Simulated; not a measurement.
Single-point calculation, with input and output: W

W (Im-3m, 1 atom in the cell), computed with DFT, LDA, all-electron LAPW, scalar-relativistic; levels and slopes on a fine mesh, independent-particle optical spectra, no spin polarisation.

The structure derives from an entry of the Crystallography Open Database. Figures and captions count atoms from 1; the log counts them from 0 in places.

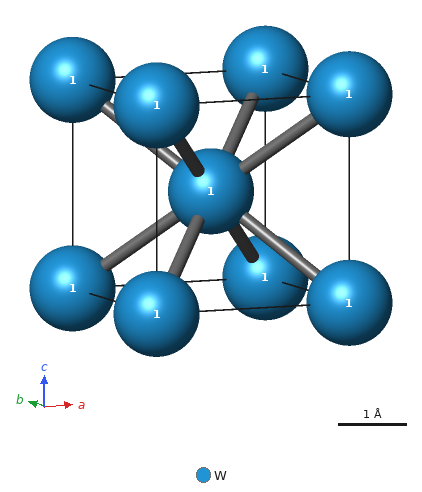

Fig. 1: The structure (ball-and-stick view of the cell 2 times as large as that of the calculation, set on its symmetry axes, seen slightly off an axis; atoms are numbered from 1 in the order of the input).

## The input
```yaml
crystal:
  lattice:
    - [-1.5676759602, 1.5676759602, 1.5676759602]
    - [1.5676759602, -1.5676759602, 1.5676759602]
    - [1.5676759602, 1.5676759602, -1.5676759602]
  atoms:
    - { symbol: W, position: [0.0, 0.0, 0.0] }
kpoints:
  mp_grid: { grid: [14, 14, 14] }
scf:
  occupations: { method: fermi_dirac, width: 0.08 }
hamiltonian:
  xc: lda
  pseudopotentials: { kind: all_electron, lapw: { basis_error: 0.001 } }
output:
  forces: true
  stress: true
  eigenvalues: true
  eigenstates:
    nscf_kmesh: { grid: [24, 24, 24] }
    de_dk: true
    e_range: [-14, 14]
  optics:
    e_range: [0, 20]
    de: 0.2
    sigma: 0.15
    bands: { spectra_wanted_up_to: 20 }
    nscf_kmesh: { grid: [24, 24, 24] }
    drude_damping: 0.1
checkpoint:
  write: ck
  write_wavefunctions: false
```

Run as:
```bash
dft run input.yaml --threads 1 --pin off --max-ram 3072MiB --backend cpu --events-out ev --progress --plain --runs-dir out
```

## The program's output
```
LAPW: plane waves up to 8.772 Å⁻¹, error target 1.0e-3 eV per atom; small_component_spin mean_spin; W in spheres of 1.358 Å, 44 of its electrons in bands, Dirac shells [] (how accurate: hamiltonian.pseudopotentials.lapw.basis_error, Limitations)
Engine: dft, aarch64-unknown-linux-gnu
Pseudopotentials: kind: all_electron
Pseudopotential: W, LAPW, valence charge 44, lapw/all_electron/scalar/gaussian/W, Koelling and Harmon's equation, gaussian nucleus
Functional definition: SPW92
  exchange = slater_x
  correlation = pw_c
Crystal: 1 atoms, lattice volume = 15.411 Å³
Basis set: ecut = 293.19603694619684 eV, 177 PW (Γ), exchange–correlation at level 2
Bands: 27, of which v1, the nominal top of the filled ones, is band 22 counted from 1 (21 counted from 0)
Symmetry: 48 space group operations
Space group: Im-3m (ITA 229), of the structure as read, at distance tolerance 2.5e-5 Å
k-points: 104 of 2744
Non-local potential: W, projectors of the file, none
Initial density: superposition of atomic densities (chi_scale 0.1, normalization cell)
Initial wavefunctions: plane waves of lowest kinetic energy (no species holds an atomic orbital)
Functional: x = slater, c = lda
iter 1 solved again at ethr=2.14e-4 eV; its pass at ethr=1.00e-1 eV (dr2=9.41e-2 eV) is discarded
SCF iter   1: F=—  HF=-438947.634525 eV  |F-HF|=—  |Δ(HF+E_count)|=         —  Δρ=3.50e-2  dr2=9.45e-2  ethr=2.14e-4  ⟨swp⟩=2.9  Hψ=17353  notcnv=0
preconditioner: auto → Kerker (q_TF=auto, 3.250 Å⁻¹)  [metal: Δε(μ)=0.086 eV  Ē_g=31.676 eV  σ=0.080 eV  W_gap=0.26  n_scr=12 (ndim 8)  ℏωp=48.2 eV  f_vac=0.000  D(μ)=0.54/eV (n_scr^D=0)]
SCF iter   2: F=—  HF=-438947.441336 eV  |F-HF|=—  |Δ(HF+E_count)|=   1.93e-1  Δρ=1.72e-2  dr2=2.58e-2  ethr=2.14e-4  ⟨swp⟩=2.0  Hψ=8654  notcnv=0
SCF iter   3: F=—  HF=-438947.425016 eV  |F-HF|=—  |Δ(HF+E_count)|=   1.63e-2  Δρ=1.06e-2  dr2=1.16e-2  ethr=5.85e-5  ⟨swp⟩=2.0  Hψ=8251  notcnv=0
SCF iter   4: F=—  HF=-438947.420789 eV  |F-HF|=—  |Δ(HF+E_count)|=         —  Δρ=5.74e-3  dr2=4.18e-3  ethr=2.65e-5  ⟨swp⟩=2.0  Hψ=8222  notcnv=0
the basis was enlarged: its passes take 760.4 KiB over the memory plan, 1 of 1 planned eigensolver slots
SCF iter   5: F=—  HF=-438947.421264 eV  |F-HF|=—  |Δ(HF+E_count)|=   4.75e-4  Δρ=1.73e-3  dr2=4.97e-4  ethr=9.50e-6  ⟨swp⟩=2.0  Hψ=8216  notcnv=0
iter 6 solved again at ethr=3.99e-8 eV; its pass at ethr=1.13e-6 eV (dr2=1.75e-5 eV) is discarded
SCF iter   6: F=—  HF=-438947.421294 eV  |F-HF|=—  |Δ(HF+E_count)|=   3.08e-5  Δρ=4.32e-4  dr2=1.75e-5  ethr=3.99e-8  ⟨swp⟩=2.0  Hψ=14004  notcnv=0
SCF iter   7: F=—  HF=-438947.421294 eV  |F-HF|=—  |Δ(HF+E_count)|=   8.66e-8  Δρ=7.62e-5  dr2=4.91e-7  ethr=3.98e-8  ⟨swp⟩=2.0  Hψ=8250  notcnv=0
SCF iter   8: F=—  HF=-438947.421294 eV  |F-HF|=—  |Δ(HF+E_count)|=   1.23e-8  Δρ=1.05e-5  dr2=7.28e-9  ethr=1.12e-9  ⟨swp⟩=2.0  Hψ=8250  notcnv=0
SCF iter   9: F=—  HF=-438947.421294 eV  |F-HF|=—  |Δ(HF+E_count)|=   2.04e-9  Δρ=2.55e-6  dr2=4.97e-10  ethr=1.65e-11  ⟨swp⟩=2.0  Hψ=8250  notcnv=0
SCF iter  10: F=—  HF=-438947.421294 eV  |F-HF|=—  |Δ(HF+E_count)|=  2.91e-10  Δρ=4.15e-7  dr2=1.12e-11  ethr=6.97e-12 (applied; sched 1.13e-12)  ⟨swp⟩=2.0  Hψ=8250  notcnv=0
SCF iter  11: F=-438947.421294 eV  HF=-438947.421294 eV  |F-HF|=1.16e-10  |Δ(HF+E_count)|=   1.11e-9  Δρ=6.44e-8  dr2=1.77e-13  ethr=6.97e-12 (applied; sched 1.00e-12)  ⟨swp⟩=2.0  Hψ=8250  notcnv=0
SCF 1 converged in 11 iterations: F = -438947.421294 eV  dr2 = 1.77e-13
```

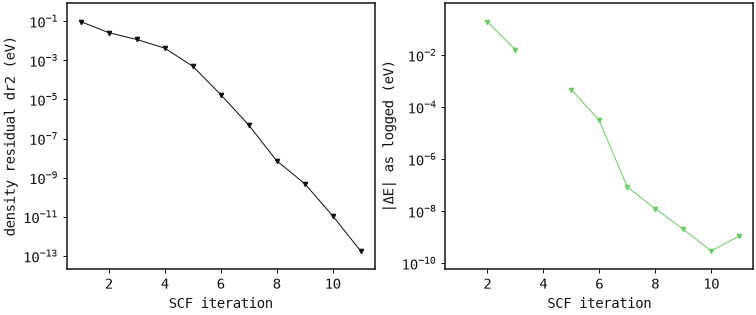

Fig. 2: Convergence of the self-consistent field: density residual dr2 and size of the energy change against the SCF iteration. The residual falls at every step.

```
NSCF: frozen V_eff on 413 k-points
the basis was enlarged: its passes take 4.2 MiB over the memory plan, 1 of 1 planned eigensolver slots
NSCF: frozen V_eff on 413 k-points
SCF converged after 11 iterations
Free energy (F): -438947.421294 eV
Harris-Foulkes:  -438947.421294 eV  (|F-HF|=1.16e-10)
Internal energy: -438947.406616 eV  (E = F + TS)
E sigma→0 (E₀):  -438947.413955 eV
Entropy (-TS):   -0.014678 eV (-14.678 meV/atom)
Fermi energy:    29.827242 eV
--- Per-component energies (eV) ---
  E_band       = -4313.717583
  E_kinetic    = 491468.166392
  E_xc         = -8576.967389
  E_electrostatic = -921838.605619  (all electrons and nuclei)
  E_smearing   = -0.014678  (= −TS)
  E_closure    = 0.000000  (closes the sum)
  E_atoms      = -438934.780873  (free atoms, spherical and without spin; not in F)
  Σ components = -438947.421294   (vs F -438947.421294, Δ=0.00e0)
  Basis errors (estimates in eV, not in F): energy 2.7e-4 per atom: plane waves 2.2e-4 (1.2e-4 summed), levels above the bands 2.9e-73, relativity 1.4e-8, radial functions 4.1e-5, core shells 3.5e-8; eigenvalues (radial functions only) 2.6e-6; not estimated: angular momenta, meshes, grids; target (lapw.basis_error) 1.0e-3; muffin-tin radii W 1.358 Å
--- Forces (eV/Å), atoms counted from 1 ---
  atom   1  W     -0.00000000    -0.00000000     0.00000000
  max |Σ_I F_I| component: 5.26e-31 eV/Å
--- Stress (GPa, compression-positive) ---
        0.014766      -0.000000      -0.000000
       -0.000000       0.014766       0.000000
       -0.000000       0.000000       0.014766
  P = ⅓ Tr σ = 0.0148 GPa (0.148 kbar)
--- Band table (eV; the first three rows and the last of 104) ---
  k-point 0: bands = ["-387.2896", "-387.2896", "-387.2896", "-202.9131", "-202.9131", "-202.8739", "-202.8739", "-202.8739", "-44.3584", "-7.8987", "-7.8987", "-7.8987", "1.4845", "1.4845", "1.4845", "1.5095", "1.5095", "1.5095", "1.5872", "19.9719", "28.3994", "28.3994", "28.3994", "31.9599", "31.9599", "44.3703", "44.3703"]
  k-point 1: bands = ["-387.2896", "-387.2896", "-387.2896", "-202.9131", "-202.9131", "-202.8739", "-202.8739", "-202.8739", "-44.3509", "-7.9752", "-7.9223", "-7.8992", "1.4853", "1.4862", "1.4865", "1.5077", "1.5089", "1.5091", "1.5847", "20.2280", "28.2457", "28.3649", "28.6484", "31.7195", "31.9631", "44.5857", "44.7964"]
  k-point 2: bands = ["-387.2896", "-387.2896", "-387.2896", "-202.9131", "-202.9131", "-202.8739", "-202.8739", "-202.8739", "-44.3298", "-8.1855", "-7.9881", "-7.9004", "1.4872", "1.4910", "1.4919", "1.5029", "1.5068", "1.5081", "1.5781", "20.9447", "27.8421", "28.1959", "29.3813", "31.3194", "31.9917", "45.0489", "46.0137"]
  k-point 103: bands = ["-387.2896", "-387.2896", "-387.2896", "-202.9131", "-202.9131", "-202.8739", "-202.8739", "-202.8739", "-44.0921", "-8.8908", "-8.8908", "-8.8908", "1.4820", "1.4820", "1.4820", "1.4935", "1.5388", "1.5388", "1.5388", "23.6448", "23.6448", "35.0547", "35.0547", "35.0547", "38.2645", "38.2645", "38.2645"]
--- Fermi surface from the table of eigenstates, both spin states counted (twice the sheets' area in a run without spin) ---
  How far the three rows differ hints at the mesh's error and does not bound it.
  reading                E - E_F (eV)   area (Å⁻²)  resistivity times mean free path along x, y, z (Ω·m²), under one mean free path over the surface
  by tetrahedra               -0.0653       39.227  7.7934e-16  7.7934e-16  7.7934e-16
  by the states' slopes       -0.0819       42.003  7.2784e-16  7.2784e-16  7.2784e-16
  on every second point       -0.0666       34.986  8.7383e-16  8.7383e-16  8.7383e-16
```

## Results in brief

- outcome: converged
- space group (tolerance 0.01 Å): Im-3m (229)
- electrons in bands (core shells apart): 44
- free energy: −438947.4213 eV
- Fermi energy: 29.827 eV
- pressure: 0.01 GPa
- largest force (length of the vector): under 0.001 eV/Å
- hardware: 1 thread of Arm Neoverse V2, 112 GiB of memory available, shared host
- wall time: 2.9 min
- peak memory: 0.46 GiB

The program warns: the optical spectrum is taken on partly filled bands. Spin–orbit coupling is left out, which matters for W.
